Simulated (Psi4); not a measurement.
**PBE0/def2-SVP run of C4H6 (SMILES C1=CCC1)**

What is the vertical ionisation energy of C4H6 at PBE0/def2-SVP? The job is set up through a Python script.

Program for the calculation: Psi4 1.11.

2 further runs of the same task are left out: 2 set aside as unsound or not needed.

**Experimental background.**

From NIST CCCBDB, for the gas: dipole moment 0.13 D.

The results are compared with them further down.

## Step 1: The structure to begin with

C4H6 has 10 atoms, charge 0, and is taken as a singlet. SMILES: `C1=CCC1`. The coordinates come from a PBE0-D4/def2-TZVP relaxation.

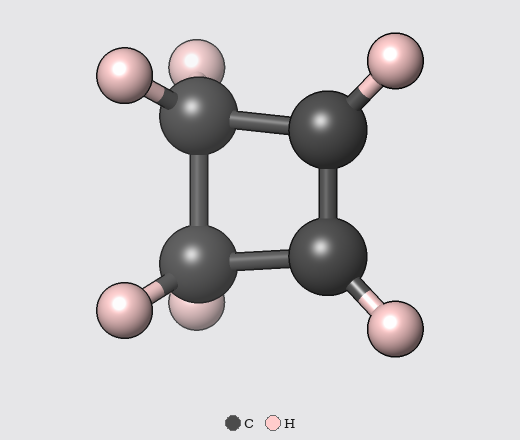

Viewed from a chosen angle; carbon dark grey, hydrogen pink.

## Step 2: The energy at PBE0/def2-SVP

Contents of run.py:

```python
import psi4

psi4.set_memory(1600000000)
psi4.set_num_threads(1)
psi4.set_output_file('psi4.out', False)

m = psi4.geometry("""
C     -0.330000     1.010500    -0.386400
C     -1.095000     0.121800     0.249600
C      0.015700    -0.884200     0.415100
C      0.909300     0.154000    -0.327900
H     -0.516400     1.994800    -0.800900
H     -2.137500     0.111500     0.547000
H     -0.118800    -1.833400    -0.110700
H      0.317500    -1.095900     1.444600
H      1.737300     0.553600     0.264000
H      1.301000    -0.184000    -1.291300
units angstrom
symmetry c1
no_reorient
no_com
""")

psi4.set_options({
    'basis': 'def2-SVP',
    'puream': True,
    'e_convergence': 1e-09,
    'd_convergence': 1e-08,
    'scf_type': 'pk',
    'dft_radial_points': 99,
    'dft_spherical_points': 590,
})

E, wfn = psi4.energy("pbe0", molecule=m, return_wfn=True)
psi4.oeprop(wfn, "DIPOLE", "MULLIKEN_CHARGES", "MAYER_INDICES", title="PBE0")
print(f'total energy {E:.8f} hartree = {E * 27.211386:.5f} eV')
```

Launch:

```sh
$ python run.py
```

psi4.out:

```text
[...]
  Running in c1 symmetry.
[...]
  Nuclear repulsion =  113.694935757934658
[...]
  Multiplicity = 1
[...]
  Nalpha       = 15
  Nbeta        = 15
[...]
    Number of basis functions: 86
[...]
   @RKS iter   1:  -155.38143081420199   -2.04963e-03   8.21054e-03 DIIS/ADIIS
[...]
   @RKS iter  10:  -155.67014989900548   -3.88809e-11   5.86108e-09 DIIS
[...]
    Orbital Energies [Eh]
    ---------------------
    Doubly Occupied:
       1A    -10.232029     2A    -10.232009     3A    -10.229640
       4A    -10.228847     5A     -0.880969     6A     -0.669282
       7A     -0.656508     8A     -0.522770     9A     -0.514561
      10A     -0.473381    11A     -0.397263    12A     -0.370240
      13A     -0.341230    14A     -0.330227    15A     -0.262251
[...]
  @RKS Final Energy:  -155.67014989900548
   => Energetics <=
    Nuclear Repulsion Energy =            113.6949357579346582
    One-Electron Energy =                -433.1808505407770440
    Two-Electron Energy =                 181.8221792956555305
    DFT Exchange-Correlation Energy =     -18.0064144118186320
    Empirical Dispersion Energy =           0.0000000000000000
    VV10 Nonlocal Energy =                  0.0000000000000000
    Total Energy =                       -155.6701498990054802
[...]
 Multipole Moments:
 ------------------------------------------------------------------------------------
     Multipole            Electronic (a.u.)      Nuclear  (a.u.)        Total (a.u.)
 ------------------------------------------------------------------------------------
 L = 1.  Multiply by 2.5417464519 to convert [e a0] to [Debye]
 Dipole X            :          4.6209602           -4.5672791            0.0536811
 Dipole Y            :         -3.7449025            3.7023514           -0.0425511
 Dipole Z            :          0.4679247           -0.4627939            0.0051308
 Magnitude           :                                                    0.0686919
[...]
  Mulliken Charges: (a.u.)
   Center  Symbol    Alpha    Beta     Spin     Total
       1     C     3.05060  3.05060  0.00000 -0.10121
       2     C     3.05060  3.05060  0.00000 -0.10121
       3     C     3.00848  3.00848  0.00000 -0.01696
       4     C     3.00848  3.00848  0.00000 -0.01696
       5     H     0.49054  0.49054  0.00000  0.01893
       6     H     0.49054  0.49054  0.00000  0.01892
       7     H     0.47520  0.47520  0.00000  0.04961
       8     H     0.47518  0.47518  0.00000  0.04963
       9     H     0.47519  0.47519  0.00000  0.04962
      10     H     0.47518  0.47518  0.00000  0.04963
[...]
```

Standard output:

```text
total energy -155.67014990 hartree = -4236.00054 eV
```

Wall time 28 s (1 thread of Intel Xeon Platinum 8259CL at 2.50GHz (Skylake/Cascade Lake), shared host); peak memory 0.97 GiB.

## Step 3: The doublet cation, same level

Contents of c4h6.xyz:

```xyz
10
C4H6
C     -0.330000     1.010500    -0.386400
C     -1.095000     0.121800     0.249600
C      0.015700    -0.884200     0.415100
C      0.909300     0.154000    -0.327900
H     -0.516400     1.994800    -0.800900
H     -2.137500     0.111500     0.547000
H     -0.118800    -1.833400    -0.110700
H      0.317500    -1.095900     1.444600
H      1.737300     0.553600     0.264000
H      1.301000    -0.184000    -1.291300
```

Contents of run.py:

```python
import psi4

psi4.set_memory(1600000000)
psi4.set_num_threads(1)
psi4.set_output_file('psi4.out', False)

with open('c4h6.xyz') as f:
    atoms = ''.join(f.readlines()[2:])
mol = psi4.geometry('1 2\n' + atoms + 'symmetry c1')

options = {'basis': 'def2-SVP', 'reference': 'uks', 'puream': True, 'e_convergence': 1e-09, 'd_convergence': 1e-08, 'scf_type': 'pk', 'dft_radial_points': 99, 'dft_spherical_points': 590, 'maxiter': 200}
psi4.set_options(options)

e = psi4.energy('pbe0', molecule=mol)
print(f'total energy {e:.8f} hartree = {e * 27.211386:.5f} eV')
```

Launch:

```sh
$ python run.py
```

psi4.out:

```text
[...]
  Running in c1 symmetry.
[...]
  Nuclear repulsion =  113.694935757934644
[...]
  Multiplicity = 2
[...]
  Nalpha       = 15
  Nbeta        = 14
[...]
    Number of basis functions: 86
[...]
   @UKS iter   1:  -155.18309812083800    1.96283e-01   5.88312e-03 ADIIS/DIIS
[...]
   @UKS iter  11:  -155.32227477069901   -2.50111e-12   3.89203e-09 DIIS
[...]
   @S^2 Observed:                7.529425812E-01
[...]
    Orbital Energies [Eh]
    ---------------------
    Alpha Occupied:
       1A    -10.544817     2A    -10.544020     3A    -10.468730
       4A    -10.468708     5A     -1.173598     6A     -0.941566
       7A     -0.913224     8A     -0.780528     9A     -0.779153
      10A     -0.727442    11A     -0.675499    12A     -0.606259
      13A     -0.590575    14A     -0.586238    15A     -0.568117
    Alpha Virtual:
      16A     -0.276043    17A     -0.104312    18A     -0.095754
      19A     -0.080072    20A     -0.075478    21A     -0.054006
      22A     -0.046914    23A     -0.018399    24A      0.010847
      25A      0.061123    26A      0.124345    27A      0.181018
[...]
  @UKS Final Energy:  -155.32227477069901
   => Energetics <=
    Nuclear Repulsion Energy =            113.6949357579346440
    One-Electron Energy =                -425.2903800518433854
    Two-Electron Energy =                 174.0474410194024131
    DFT Exchange-Correlation Energy =     -17.7742714961927106
    Empirical Dispersion Energy =           0.0000000000000000
    VV10 Nonlocal Energy =                  0.0000000000000000
    Total Energy =                       -155.3222747706990106
[...]
 Multipole Moments:
 ------------------------------------------------------------------------------------
     Multipole            Electronic (a.u.)      Nuclear  (a.u.)        Total (a.u.)
 ------------------------------------------------------------------------------------
 L = 1.  Multiply by 2.5417464519 to convert [e a0] to [Debye]
 Dipole X            :         -1.4164852            1.1099155           -0.3065697
 Dipole Y            :          1.1226776           -0.8796648            0.2430127
 Dipole Z            :         -0.1350599            0.1058212           -0.0292387
 Magnitude           :                                                    0.3922946
[...]
```

On the terminal:

```text
total energy -155.32227477 hartree = -4226.53437 eV
```

Run time: 41 s. Hardware: 1 thread of Intel Xeon Platinum 8259CL at 2.50GHz (Skylake/Cascade Lake), shared host; peak memory 0.97 GiB.

## Step 4: Outcome

Level: PBE0/def2-SVP.

| quantity | value |
| --- | --- |
| singlet C4H6: total energy | -155.67015 Eh |
| singlet C4H6: dipole moment | 0.17 D |
| singlet C4H6: HOMO energy | -7.14 eV |
| singlet C4H6: LUMO energy | 0.66 eV |
| singlet C4H6: HOMO–LUMO gap | 7.80 eV |
| doublet cation: total energy | -155.32227 Eh |
| doublet cation: HOMO energy (highest over α and β) | -15.46 eV |
| doublet cation: LUMO energy (lowest over α and β) | -11.75 eV |
| doublet cation: ⟨S²⟩ | 0.753 |
| vertical ionisation energy (to the doublet cation) | 9.466 eV |

Removing an electron at fixed nuclei costs 9.47 eV (913 kJ/mol). −ε(HOMO) before ionisation, 7.14 eV, is 2.33 eV below this ionisation energy. Mulliken charges (singlet C4H6) run from -0.10 on C1 to +0.05 on H8. At PBE0/def2-SVP: Experiment gives 0.13 D for the dipole moment (NIST CCCBDB), so the computed value is 0.04 D (34 %) too high.
